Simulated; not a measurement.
# Atoms in Mg₃Cd

Mg₃Cd, hexagonal, space group P6₃/mmc (No. 194); a = 6.362 Å and c = 5.011 Å. This is the relaxed structure, by PBE.

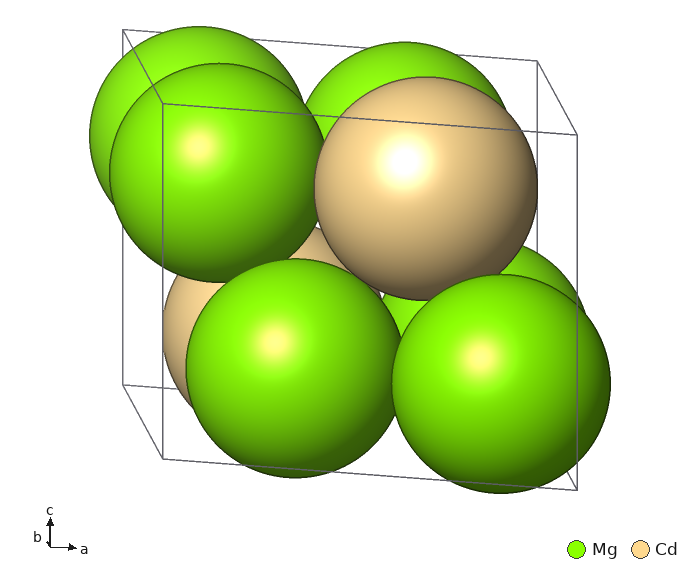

Balls are drawn so that nearest neighbours touch.

Around each Mg lie eight Mg and four Cd, at the corners of an anticuboctahedron, 3.10–3.21 Å away. Each Cd has twelve Mg neighbours, 3.10–3.18 Å away, at the corners of an anticuboctahedron.

With 2 formula units in a cell of 175.7 Å³ the density is 3.50 g/cm³.

Measured cost: 22 s on 4 threads of Arm Neoverse V1, shared host (cell relaxation, PBE, Mg3Cd, 8 atoms, k-mesh 6×6×6, cutoff 420 eV).
